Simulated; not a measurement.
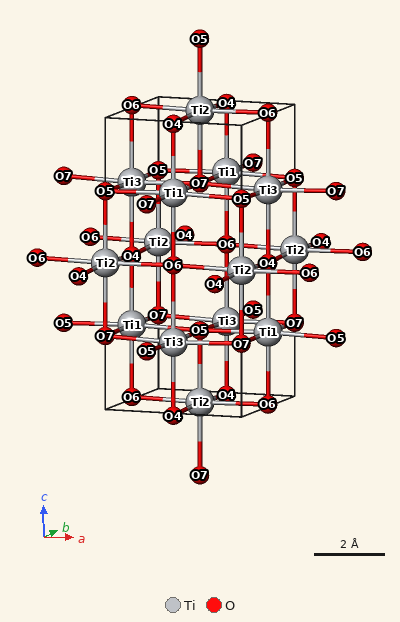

The structure (ball-and-stick view of the cell 2 times as large as that of the calculation, set on its symmetry axes, seen slightly off an axis; bonded neighbours outside the cell are drawn too; atoms are numbered from 1 in the order of the input). Near neighbours in the crystal (not all of them lie inside the picture): Ti has 6 O at 2.00 to 2.24 Å; O has 4 Ti at 2.00 to 2.24 Å; O has 5 Ti at 2.08 to 2.16 Å.

**Single-point calculation, with input and output: Ti₃O₄ (part 1 of 2)**

Ti₃O₄ (Imm2, 7 atoms in the cell), computed with DFT PBE+U, scalar-relativistic, plane waves, PAW, Ueff = 3 eV on Ti d, spin-polarised.

The structure derives from a Materials Project entry. Figures and captions count atoms from 1; the log counts them from 0 in places.

Log
```
Ti: projections on atomic orbitals take those of the free atom [Ne] 3s2 3p6 3d2 4s2, of charge +0.00 (hamiltonian.pseudopotentials.projection_atoms); the dataset's partial waves leave at most 4.1e-7 of an orbital's norm unspanned inside its sphere
O: projections on atomic orbitals take those of the free atom [He] 2s2 2p4, of charge +0.00 (hamiltonian.pseudopotentials.projection_atoms); the dataset's partial waves leave at most 1.9e-8 of an orbital's norm unspanned inside its sphere
Engine: dft, x86_64-unknown-linux-gnu
Pseudopotentials: kind: paw
Pseudopotential: Ti, paw, valence charge 12, recommended cutoff 420 eV (normal), Ti.paw
Pseudopotential: O, paw, valence charge 6, recommended cutoff 420 eV (normal), O.paw
Functional definition: PBE
  parameter kappa = 0.804
  parameter beta = 0.06672455060314922
  exchange = pbe_x(kappa = kappa, mu = beta*pi^2/3)
  correlation = pbe_c(beta = beta)
Crystal: 7 atoms, lattice volume = 76.311 Å³
Basis set: ecut = 420 eV, 1475 PW (Γ), exchange–correlation on 72×72×72 points (8 copies of the dense FFT grid, shifted against one another)
Bands: 39, of which v1, the nominal top of the filled ones, is band 30 counted from 1 (29 counted from 0)
Symmetry: 4 space group operations
Space group: Imm2 (ITA 44), of the structure as read, at distance tolerance 4.2e-5 Å
Magnetic group: BNS 44.229 (UNI 327), of the structure as read, at distance tolerance 4.2e-5 Å
k-points: 27 of 125 (time reversal used)
Non-local potential: Ti, projectors of the file, l = 0: 3, l = 1: 2, l = 2: 3, l = 3: 1
Non-local potential: O, projectors of the file, l = 0: 2, l = 1: 2, l = 2: 1
PAW form: soft (Blöchl's): semilocal exchange-correlation on the pseudo side does not see the compensation charge
PAW one-centre angular grid: Ti, 590 points (default); XC on 64 Gauss nodes
PAW one-centre angular grid: O, 110 points (default); XC on 64 Gauss nodes
Initial density: superposition of atomic densities (chi_scale 0.1, normalization cell, long waves kept (reshape's long-wave potential 0.01 eV rms))
Starting moments: Σ|m| = 3 μB on 3 of 7 sites
Initial wavefunctions: pseudopotential atomic-orbital guess
Functional: x = pbe(κ = 0.804, μ = 0.2195149727645171), c = pbe(β = 0.06672455060314922)
SCF iter   1: F=—  HF=-9769.176324 eV  |F-HF|=—  |Δ(HF+E_count)|=         —  Δρ=3.72e-2 (↑3.54e-2 ↓3.72e-2)  dr2=2.66e0  dr2_m=2.77e-1  M=0.667 μB ∫|m|=2.447 μB  β_m=0.30  ethr=3.10e-3  ⟨swp⟩=5.5  Hψ=8250  notcnv=0
preconditioner: auto → Kerker (q_TF=auto, 2.621 Å⁻¹)  [metal: Δε(μ)=0.016 eV  Ē_g=9.493 eV  σ=0.050 eV  W_gap=0.18  n_scr=22 (ndim 8)  ℏωp=25.5 eV  f_vac=0.002  D(μ)=2.46/eV (n_scr^D=14)]
spin=Collinear: Kerker preconditioning applied to the charge; magnetization (m = ρ↑ − ρ↓) channel mixes plain (no charge-response kernel on spin).
SCF iter   2: F=—  HF=-9769.334441 eV  |F-HF|=—  |Δ(HF+E_count)|=   1.58e-1  Δρ=2.63e-2 (↑2.18e-2 ↓2.63e-2)  dr2=1.06e0  dr2_m=1.60e-1  M=0.650 μB ∫|m|=2.351 μB  β_m=0.30  ethr=3.10e-3  ⟨swp⟩=2.0  Hψ=2879  notcnv=0  defer=140
SCF iter   3: F=—  HF=-9769.511923 eV  |F-HF|=—  |Δ(HF+E_count)|=   1.77e-1  Δρ=1.86e-2 (↑1.86e-2 ↓1.83e-2)  dr2=6.46e-1  dr2_m=1.19e-1  M=0.612 μB ∫|m|=2.325 μB  β_m=0.30  ethr=1.76e-3  ⟨swp⟩=2.3  Hψ=2699  notcnv=0  defer=140
SCF iter   4: F=—  HF=-9769.609483 eV  |F-HF|=—  |Δ(HF+E_count)|=   9.76e-2  Δρ=1.23e-2 (↑1.23e-2 ↓1.22e-2)  dr2=2.35e-1  dr2_m=6.90e-2  M=0.508 μB ∫|m|=2.298 μB  β_m=0.30  ethr=1.08e-3  ⟨swp⟩=2.7  Hψ=2682  notcnv=0  defer=143
SCF iter   5: F=—  HF=-9769.652969 eV  |F-HF|=—  |Δ(HF+E_count)|=   4.35e-2  Δρ=9.46e-3 (↑9.46e-3 ↓8.32e-3)  dr2=6.64e-2  dr2_m=4.19e-2  M=0.489 μB ∫|m|=2.295 μB  β_m=0.30  ethr=3.91e-4  ⟨swp⟩=2.4  Hψ=3540  notcnv=0  defer=132
SCF iter   6: F=—  HF=-9769.718556 eV  |F-HF|=—  |Δ(HF+E_count)|=   6.56e-2  Δρ=9.44e-3 (↑9.44e-3 ↓7.13e-3)  dr2=4.85e-2  dr2_m=3.86e-2  M=0.361 μB ∫|m|=2.331 μB  β_m=0.30  ethr=1.11e-4  ⟨swp⟩=2.0  Hψ=2401  notcnv=0  defer=133
SCF iter   7: F=—  HF=-9769.786135 eV  |F-HF|=—  |Δ(HF+E_count)|=   6.76e-2  Δρ=8.20e-3 (↑8.20e-3 ↓5.91e-3)  dr2=4.16e-2  dr2_m=2.83e-2  M=0.386 μB ∫|m|=2.362 μB  β_m=0.30  ethr=8.09e-5  ⟨swp⟩=2.6  Hψ=3608  notcnv=0  defer=133
SCF iter   8: F=—  HF=-9769.838928 eV  |F-HF|=—  |Δ(HF+E_count)|=   5.28e-2  Δρ=6.86e-3 (↑6.86e-3 ↓6.38e-3)  dr2=8.92e-3  dr2_m=2.71e-2  M=0.299 μB ∫|m|=2.399 μB  β_m=0.30  ethr=6.94e-5  ⟨swp⟩=2.1  Hψ=2649  notcnv=0  defer=143
SCF iter   9: F=—  HF=-9769.896902 eV  |F-HF|=—  |Δ(HF+E_count)|=   5.80e-2  Δρ=7.41e-3 (↑7.15e-3 ↓7.41e-3)  dr2=2.11e-2  dr2_m=3.20e-2  M=0.212 μB ∫|m|=2.439 μB  β_m=0.30  ethr=1.49e-5  ⟨swp⟩=2.1  Hψ=3969  notcnv=0  defer=145
SCF iter  10: F=—  HF=-9769.966611 eV  |F-HF|=—  |Δ(HF+E_count)|=   6.97e-2  Δρ=9.40e-3 (↑9.40e-3 ↓6.65e-3)  dr2=2.14e-2  dr2_m=3.74e-2  M=0.224 μB ∫|m|=2.501 μB  β_m=0.30  ethr=1.49e-5  ⟨swp⟩=2.1  Hψ=3849  notcnv=0  defer=145
SCF iter  11: F=—  HF=-9770.062856 eV  |F-HF|=—  |Δ(HF+E_count)|=   9.62e-2  Δρ=1.22e-2 (↑1.22e-2 ↓6.40e-3)  dr2=5.54e-2  dr2_m=4.19e-2  M=0.229 μB ∫|m|=2.567 μB  β_m=0.30  ethr=1.49e-5  ⟨swp⟩=2.1  Hψ=3449  notcnv=0  defer=142
SCF iter  12: F=—  HF=-9770.143988 eV  |F-HF|=—  |Δ(HF+E_count)|=   8.11e-2  Δρ=1.11e-2 (↑1.11e-2 ↓4.44e-3)  dr2=4.35e-2  dr2_m=3.05e-2  M=0.265 μB ∫|m|=2.598 μB  β_m=1.00  ethr=1.49e-5  ⟨swp⟩=2.1  Hψ=3849  notcnv=0  defer=146
SCF iter  13: F=—  HF=-9770.221032 eV  |F-HF|=—  |Δ(HF+E_count)|=   7.70e-2  Δρ=9.63e-3 (↑9.63e-3 ↓4.77e-3)  dr2=6.54e-2  dr2_m=1.50e-2  M=0.421 μB ∫|m|=2.707 μB  β_m=0.30  ethr=1.49e-5  ⟨swp⟩=2.1  Hψ=4056  notcnv=0  defer=154
SCF iter  14: F=—  HF=-9770.301360 eV  |F-HF|=—  |Δ(HF+E_count)|=   8.03e-2  Δρ=1.33e-2 (↑1.33e-2 ↓6.51e-3)  dr2=1.48e-1  dr2_m=2.48e-2  M=0.495 μB ∫|m|=2.743 μB  β_m=0.30  ethr=1.49e-5  ⟨swp⟩=2.0  Hψ=3180  notcnv=0  defer=161
SCF iter  15: F=—  HF=-9770.349599 eV  |F-HF|=—  |Δ(HF+E_count)|=   4.82e-2  Δρ=1.24e-2 (↑1.24e-2 ↓6.17e-3)  dr2=1.42e-1  dr2_m=1.94e-2  M=0.503 μB ∫|m|=2.748 μB  β_m=0.30  ethr=1.49e-5  ⟨swp⟩=1.9  Hψ=2936  notcnv=0  defer=158
SCF iter  16: F=—  HF=-9770.387791 eV  |F-HF|=—  |Δ(HF+E_count)|=   3.82e-2  Δρ=1.24e-2 (↑1.24e-2 ↓6.81e-3)  dr2=1.72e-1  dr2_m=1.58e-2  M=0.507 μB ∫|m|=2.741 μB  β_m=0.30  ethr=1.49e-5  ⟨swp⟩=1.6  Hψ=2152  notcnv=0  defer=158
SCF iter  17: F=—  HF=-9770.415947 eV  |F-HF|=—  |Δ(HF+E_count)|=   2.82e-2  Δρ=1.27e-2 (↑1.27e-2 ↓7.65e-3)  dr2=2.07e-1  dr2_m=1.30e-2  M=0.510 μB ∫|m|=2.731 μB  β_m=0.30  ethr=1.49e-5  ⟨swp⟩=1.7  Hψ=2160  notcnv=0  defer=158
Mixer restart at iter 17: flushing history
spin-set hold released at iteration 17 (site moments' squared step at or under half its running peak, from the soft ceiling on): the magnetisation degrees of freedom join the quasi-Newton model from the next iteration; the mixer history was flushed
SCF iter  18: F=—  HF=-9770.397065 eV  |F-HF|=—  |Δ(HF+E_count)|=   1.89e-2  Δρ=8.55e-3 (↑8.55e-3 ↓4.68e-3)  dr2=6.23e-2  dr2_m=7.87e-3  M=0.507 μB ∫|m|=2.767 μB  β_m=0.51  ethr=1.49e-5  ⟨swp⟩=2.6  Hψ=4037  notcnv=0  defer=160
SCF iter  19: F=—  HF=-9770.399038 eV  |F-HF|=—  |Δ(HF+E_count)|=   1.97e-3  Δρ=3.21e-3 (↑3.21e-3 ↓1.85e-3)  dr2=6.85e-3  dr2_m=2.23e-3  M=0.504 μB ∫|m|=2.807 μB  β_m=0.67  ethr=1.49e-5  ⟨swp⟩=2.4  Hψ=4099  notcnv=0  defer=167
SCF iter  20: F=—  HF=-9770.403258 eV  |F-HF|=—  |Δ(HF+E_count)|=   4.22e-3  Δρ=9.75e-4 (↑5.54e-4 ↓9.75e-4)  dr2=1.09e-3  dr2_m=2.45e-4  M=0.495 μB ∫|m|=2.823 μB  β_m=0.77  ethr=1.14e-5  ⟨swp⟩=2.1  Hψ=3809  notcnv=0  defer=167
SCF iter  21: F=—  HF=-9770.403732 eV  |F-HF|=—  |Δ(HF+E_count)|=   4.74e-4  Δρ=5.52e-4 (↑5.52e-4 ↓5.04e-4)  dr2=3.96e-4  dr2_m=1.19e-4  M=0.483 μB ∫|m|=2.826 μB  β_m=0.84  ethr=1.82e-6  ⟨swp⟩=2.0  Hψ=3600  notcnv=0  defer=166
SCF iter  22: F=—  HF=-9770.404024 eV  |F-HF|=—  |Δ(HF+E_count)|=   2.91e-4  Δρ=4.05e-4 (↑3.68e-4 ↓4.05e-4)  dr2=7.00e-5  dr2_m=8.22e-5  M=0.462 μB ∫|m|=2.821 μB  β_m=0.92  ethr=6.60e-7  ⟨swp⟩=2.0  Hψ=3378  notcnv=0  defer=167
SCF iter  23: F=—  HF=-9770.404353 eV  |F-HF|=—  |Δ(HF+E_count)|=   3.30e-4  Δρ=5.27e-4 (↑5.21e-4 ↓5.27e-4)  dr2=7.61e-5  dr2_m=1.62e-4  M=0.435 μB ∫|m|=2.817 μB  β_m=0.96  ethr=1.17e-7  ⟨swp⟩=2.0  Hψ=3591  notcnv=0  defer=167
SCF iter  24: F=—  HF=-9770.404550 eV  |F-HF|=—  |Δ(HF+E_count)|=   1.96e-4  Δρ=6.17e-4 (↑6.04e-4 ↓6.17e-4)  dr2=1.27e-4  dr2_m=2.18e-4  M=0.421 μB ∫|m|=2.815 μB  β_m=0.98  ethr=1.17e-7  ⟨swp⟩=1.7  Hψ=2097  notcnv=0  defer=167
SCF iter  25: F=—  HF=-9770.404006 eV  |F-HF|=—  |Δ(HF+E_count)|=   5.44e-4  Δρ=3.81e-4 (↑3.51e-4 ↓3.81e-4)  dr2=4.97e-5  dr2_m=7.59e-5  M=0.466 μB ∫|m|=2.818 μB  β_m=0.99  ethr=1.17e-7  ⟨swp⟩=2.0  Hψ=3540  notcnv=0  defer=167
SCF iter  26: F=—  HF=-9770.403702 eV  |F-HF|=—  |Δ(HF+E_count)|=   3.04e-4  Δρ=3.44e-4 (↑3.25e-4 ↓3.44e-4)  dr2=6.48e-5  dr2_m=6.07e-5  M=0.497 μB ∫|m|=2.818 μB  β_m=0.99  ethr=8.28e-8  ⟨swp⟩=2.4  Hψ=3633  notcnv=0  defer=164
SCF iter  27: F=—  HF=-9770.403543 eV  |F-HF|=—  |Δ(HF+E_count)|=   1.59e-4  Δρ=4.03e-4 (↑4.03e-4 ↓4.03e-4)  dr2=6.93e-5  dr2_m=9.28e-5  M=0.505 μB ∫|m|=2.816 μB  β_m=0.09  ethr=8.28e-8  ⟨swp⟩=2.0  Hψ=3450  notcnv=0  defer=164
SCF iter  28: F=—  HF=-9770.403615 eV  |F-HF|=—  |Δ(HF+E_count)|=   7.15e-5  Δρ=3.98e-4 (↑3.98e-4 ↓3.81e-4)  dr2=7.91e-5  dr2_m=8.20e-5  M=0.502 μB ∫|m|=2.821 μB  β_m=0.27  ethr=8.28e-8  ⟨swp⟩=2.0  Hψ=3393  notcnv=0  defer=164
SCF iter  29: F=—  HF=-9770.403952 eV  |F-HF|=—  |Δ(HF+E_count)|=   3.37e-4  Δρ=3.90e-4 (↑3.90e-4 ↓3.86e-4)  dr2=7.44e-5  dr2_m=8.36e-5  M=0.469 μB ∫|m|=2.824 μB  β_m=0.87  ethr=8.28e-8  ⟨swp⟩=2.8  Hψ=3692  notcnv=0  defer=164
SCF iter  30: F=—  HF=-9770.405159 eV  |F-HF|=—  |Δ(HF+E_count)|=   1.21e-3  Δρ=8.57e-4 (↑8.57e-4 ↓8.41e-4)  dr2=3.39e-4  dr2_m=4.21e-4  M=0.388 μB ∫|m|=2.828 μB  β_m=0.82  ethr=8.28e-8  ⟨swp⟩=3.0  Hψ=4171  notcnv=0  defer=164  recentre
SCF iter  31: F=—  HF=-9770.405299 eV  |F-HF|=—  |Δ(HF+E_count)|=   1.39e-4  Δρ=8.81e-4 (↑8.81e-4 ↓8.77e-4)  dr2=3.95e-4  dr2_m=4.48e-4  M=0.383 μB ∫|m|=2.830 μB  β_m=0.97  ethr=8.28e-8  ⟨swp⟩=1.6  Hψ=2364  notcnv=0  defer=164
SCF iter  32: F=—  HF=-9770.404915 eV  |F-HF|=—  |Δ(HF+E_count)|=   3.84e-4  Δρ=7.96e-4 (↑7.96e-4 ↓7.62e-4)  dr2=2.63e-4  dr2_m=3.56e-4  M=0.399 μB ∫|m|=2.823 μB  β_m=0.53  ethr=8.28e-8  ⟨swp⟩=2.0  Hψ=3538  notcnv=0  defer=164
SCF iter  33: F=—  HF=-9770.406181 eV  |F-HF|=—  |Δ(HF+E_count)|=   1.27e-3  Δρ=8.82e-4 (↑8.44e-4 ↓8.82e-4)  dr2=6.00e-4  dr2_m=4.02e-4  M=0.360 μB ∫|m|=2.823 μB  β_m=0.99  ethr=8.28e-8  ⟨swp⟩=2.3  Hψ=3637  notcnv=0  defer=164
SCF iter  34: F=—  HF=-9770.405459 eV  |F-HF|=—  |Δ(HF+E_count)|=   7.21e-4  Δρ=8.45e-4 (↑7.58e-4 ↓8.45e-4)  dr2=4.80e-4  dr2_m=3.58e-4  M=0.381 μB ∫|m|=2.800 μB  β_m=1.00  ethr=8.28e-8  ⟨swp⟩=3.0  Hψ=4293  notcnv=0  defer=164
SCF iter  35: F=—  HF=-9770.405009 eV  |F-HF|=—  |Δ(HF+E_count)|=   4.51e-4  Δρ=8.58e-4 (↑6.05e-4 ↓8.58e-4)  dr2=8.05e-4  dr2_m=2.61e-4  M=0.401 μB ∫|m|=2.791 μB  β_m=0.42  ethr=8.28e-8  ⟨swp⟩=2.9  Hψ=4126  notcnv=0  defer=166
SCF iter  36: F=—  HF=-9770.404554 eV  |F-HF|=—  |Δ(HF+E_count)|=   4.54e-4  Δρ=5.03e-4 (↑4.99e-4 ↓5.03e-4)  dr2=1.58e-4  dr2_m=1.40e-4  M=0.431 μB ∫|m|=2.794 μB  β_m=0.39  ethr=8.28e-8  ⟨swp⟩=2.1  Hψ=3606  notcnv=0  defer=166
SCF iter  37: F=—  HF=-9770.403946 eV  |F-HF|=—  |Δ(HF+E_count)|=   6.08e-4  Δρ=3.80e-4 (↑3.53e-4 ↓3.80e-4)  dr2=1.79e-4  dr2_m=5.95e-5  M=0.487 μB ∫|m|=2.792 μB  β_m=0.52  ethr=8.28e-8  ⟨swp⟩=3.0  Hψ=4036  notcnv=0  defer=167
SCF iter  38: F=—  HF=-9770.403410 eV  |F-HF|=—  |Δ(HF+E_count)|=   5.36e-4  Δρ=6.33e-4 (↑5.33e-4 ↓6.33e-4)  dr2=4.18e-4  dr2_m=1.70e-4  M=0.508 μB ∫|m|=2.785 μB  β_m=0.51  ethr=8.28e-8  ⟨swp⟩=2.9  Hψ=3894  notcnv=0  defer=168  recentre
SCF iter  39: F=—  HF=-9770.403999 eV  |F-HF|=—  |Δ(HF+E_count)|=   5.90e-4  Δρ=4.57e-4 (↑3.06e-4 ↓4.57e-4)  dr2=3.02e-4  dr2_m=5.92e-5  M=0.480 μB ∫|m|=2.783 μB  β_m=0.11  ethr=8.28e-8  ⟨swp⟩=2.6  Hψ=3807  notcnv=0  defer=167
SCF iter  40: F=—  HF=-9770.404241 eV  |F-HF|=—  |Δ(HF+E_count)|=   2.42e-4  Δρ=3.54e-4 (↑3.49e-4 ↓3.54e-4)  dr2=1.16e-4  dr2_m=6.38e-5  M=0.459 μB ∫|m|=2.788 μB  β_m=0.10  ethr=8.28e-8  ⟨swp⟩=2.6  Hψ=3740  notcnv=0  defer=168
SCF iter  41: F=—  HF=-9770.404723 eV  |F-HF|=—  |Δ(HF+E_count)|=   4.82e-4  Δρ=6.94e-4 (↑4.85e-4 ↓6.94e-4)  dr2=5.01e-4  dr2_m=1.70e-4  M=0.418 μB ∫|m|=2.788 μB  β_m=0.44  ethr=8.28e-8  ⟨swp⟩=2.1  Hψ=3601  notcnv=0  defer=168  recentre
SCF iter  42: F=—  HF=-9770.404362 eV  |F-HF|=—  |Δ(HF+E_count)|=   3.61e-4  Δρ=4.40e-4 (↑3.53e-4 ↓4.40e-4)  dr2=1.76e-4  dr2_m=8.22e-5  M=0.448 μB ∫|m|=2.786 μB  β_m=0.45  ethr=8.28e-8  ⟨swp⟩=2.0  Hψ=3576  notcnv=0  defer=167
SCF iter  43: F=—  HF=-9770.405271 eV  |F-HF|=—  |Δ(HF+E_count)|=   9.08e-4  Δρ=8.85e-4 (↑6.31e-4 ↓8.85e-4)  dr2=6.61e-4  dr2_m=3.10e-4  M=0.388 μB ∫|m|=2.792 μB  β_m=0.25  ethr=8.28e-8  ⟨swp⟩=2.9  Hψ=3829  notcnv=0  defer=167  recentre
SCF iter  44: F=—  HF=-9770.404872 eV  |F-HF|=—  |Δ(HF+E_count)|=   3.99e-4  Δρ=7.22e-4 (↑5.34e-4 ↓7.22e-4)  dr2=4.32e-4  dr2_m=2.14e-4  M=0.410 μB ∫|m|=2.790 μB  β_m=0.42  ethr=8.28e-8  ⟨swp⟩=2.0  Hψ=3521  notcnv=0  defer=167
SCF iter  45: F=—  HF=-9770.404725 eV  |F-HF|=—  |Δ(HF+E_count)|=   1.47e-4  Δρ=6.29e-4 (↑4.78e-4 ↓6.29e-4)  dr2=2.99e-4  dr2_m=1.71e-4  M=0.419 μB ∫|m|=2.788 μB  β_m=0.15  ethr=8.28e-8  ⟨swp⟩=1.8  Hψ=2242  notcnv=0  defer=167
SCF iter  46: F=—  HF=-9770.404326 eV  |F-HF|=—  |Δ(HF+E_count)|=   3.99e-4  Δρ=4.06e-4 (↑2.72e-4 ↓4.06e-4)  dr2=1.06e-4  dr2_m=6.51e-5  M=0.449 μB ∫|m|=2.783 μB  β_m=0.38  ethr=8.28e-8  ⟨swp⟩=2.2  Hψ=3547  notcnv=0  defer=167
SCF iter  47: F=—  HF=-9770.403877 eV  |F-HF|=—  |Δ(HF+E_count)|=   4.49e-4  Δρ=4.37e-4 (↑2.64e-4 ↓4.37e-4)  dr2=1.91e-4  dr2_m=6.32e-5  M=0.488 μB ∫|m|=2.780 μB  β_m=0.46  ethr=8.28e-8  ⟨swp⟩=2.9  Hψ=3889  notcnv=0  defer=167
SCF iter  48: F=—  HF=-9770.403207 eV  |F-HF|=—  |Δ(HF+E_count)|=   6.70e-4  Δρ=7.19e-4 (↑5.58e-4 ↓7.19e-4)  dr2=3.97e-4  dr2_m=2.25e-4  M=0.510 μB ∫|m|=2.778 μB  β_m=0.30  ethr=8.28e-8  ⟨swp⟩=2.8  Hψ=3787  notcnv=0  defer=167  recentre
SCF iter  49: F=—  HF=-9770.404164 eV  |F-HF|=—  |Δ(HF+E_count)|=   9.57e-4  Δρ=3.63e-4 (↑2.78e-4 ↓3.63e-4)  dr2=1.02e-4  dr2_m=5.68e-5  M=0.466 μB ∫|m|=2.784 μB  β_m=0.49  ethr=8.28e-8  ⟨swp⟩=3.0  Hψ=4183  notcnv=0  defer=166
SCF iter  50: F=—  HF=-9770.404751 eV  |F-HF|=—  |Δ(HF+E_count)|=   5.87e-4  Δρ=6.37e-4 (↑5.02e-4 ↓6.37e-4)  dr2=3.01e-4  dr2_m=1.80e-4  M=0.418 μB ∫|m|=2.789 μB  β_m=0.29  ethr=8.28e-8  ⟨swp⟩=2.7  Hψ=3881  notcnv=0  defer=166  recentre
SCF iter  51: F=—  HF=-9770.407311 eV  |F-HF|=—  |Δ(HF+E_count)|=         —  Δρ=1.62e-3 (↑1.44e-3 ↓1.62e-3)  dr2=4.78e-4  dr2_m=1.48e-3  M=0.362 μB ∫|m|=2.788 μB  β_m=0.29  ethr=8.28e-8  ⟨swp⟩=1.0  Hψ=1950  notcnv=0  defer=165
Mixer restart at iter 51: flushing history
SCF iter  52: F=—  HF=-9770.407218 eV  |F-HF|=—  |Δ(HF+E_count)|=   9.30e-5  Δρ=1.35e-3 (↑1.15e-3 ↓1.35e-3)  dr2=4.55e-4  dr2_m=9.77e-4  M=0.355 μB ∫|m|=2.791 μB  β_m=0.51  ethr=8.28e-8  ⟨swp⟩=2.0  Hψ=3682  notcnv=0  defer=165
Mixer restart at iter 52: flushing history
SCF iter  53: F=—  HF=-9768.348500 eV  |F-HF|=—  |Δ(HF+E_count)|=         —  Δρ=2.00e-3 (↑2.00e-3 ↓1.62e-3)  dr2=2.58e-3  dr2_m=1.53e-3  M=0.354 μB ∫|m|=2.773 μB  β_m=1.00  ethr=8.28e-8  ⟨swp⟩=4.9  Hψ=6216  notcnv=0  defer=171
Mixer restart at iter 53: flushing history
SCF iter  54: F=—  HF=-9770.407096 eV  |F-HF|=—  |Δ(HF+E_count)|=    2.06e0  Δρ=2.07e-3 (↑2.07e-3 ↓1.89e-3)  dr2=4.29e-3  dr2_m=1.24e-3  M=0.350 μB ∫|m|=2.809 μB  β_m=0.65  ethr=8.33e-5  ⟨swp⟩=2.0  Hψ=3000  notcnv=0  defer=169
SCF iter  55: F=—  HF=-9770.407308 eV  |F-HF|=—  |Δ(HF+E_count)|=   2.12e-4  Δρ=8.67e-4 (↑7.52e-4 ↓8.67e-4)  dr2=3.31e-4  dr2_m=3.47e-4  M=0.349 μB ∫|m|=2.812 μB  β_m=0.77  ethr=7.15e-6  ⟨swp⟩=2.0  Hψ=3477  notcnv=0  defer=169
SCF iter  56: F=—  HF=-9770.407215 eV  |F-HF|=—  |Δ(HF+E_count)|=   9.29e-5  Δρ=4.96e-4 (↑3.52e-4 ↓4.96e-4)  dr2=2.59e-4  dr2_m=6.61e-5  M=0.348 μB ∫|m|=2.818 μB  β_m=0.89  ethr=5.52e-7  ⟨swp⟩=2.0  Hψ=3628  notcnv=0  defer=168
SCF iter  57: F=—  HF=-9770.407220 eV  |F-HF|=—  |Δ(HF+E_count)|=         —  Δρ=3.16e-4 (↑1.63e-4 ↓3.16e-4)  dr2=1.60e-4  dr2_m=1.77e-5  M=0.347 μB ∫|m|=2.825 μB  β_m=0.89  ethr=4.31e-7  ⟨swp⟩=2.1  Hψ=3489  notcnv=0  defer=168
Mixer restart at iter 57: flushing history
```

Run time: the PBE+U single point behind this (7 atoms in its input) took 49 s of wall time on 4 threads of Intel Xeon 6975P-C (Granite Rapids), with a peak memory of 0.99 GiB. Launch command: `dft run input.yaml --threads 4 --pin off --max-ram 10240MiB --backend cpu --events-out ev --progress --plain --runs-dir out`. The host was shared, so the time is rough. The program was a development build.
